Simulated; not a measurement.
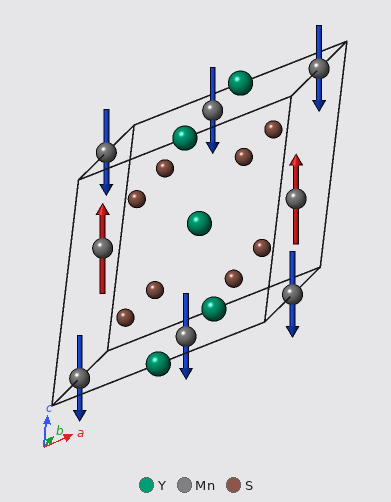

Spheres-only drawing of the structure, looking slightly off an axis. The edges of the cell (the run's own, in a reduced setting) are marked. Arrows are the site magnetic moments above 0.25 μB (those induced on non-metal atoms are left out); longer means larger, and red and blue are up and down (without spin-orbit coupling the axis itself is arbitrary).

This is the state reached for YMn₂S₄. Computed with an electronic-structure code, DFT PBEsol, scalar-relativistic, plane waves, PAW. Settings: a cutoff energy of 420 eV, k-points about 0.15 Å⁻¹ apart, Gaussian smearing of 0.1 eV, collinear spins.

Q: What order do the moments form, and how large are they?

A: Ferrimagnetic (within this cell). Site moments: 2 Mn +3.9 μB and 2 Mn −3.5 μB. The net spin moment of the whole cell is 1.9 μB, including what lies between the atoms and on sites without an arrow.

Its origin is a structure listed in the Materials Project. Earlier steps of the study may have refined or changed the cell and positions. A calculation with the program used it as input.

At this level of theory the cell isn't at rest (stretched, at -5 GPa), so its distances can differ from those at equilibrium, the more so the softer the solid, and its magnetic state may change on relaxation.

The PBEsol single point behind this (14 atoms in its input) took 5.9 min (wall time) on 2 threads (processor not recorded). The program was a development build.
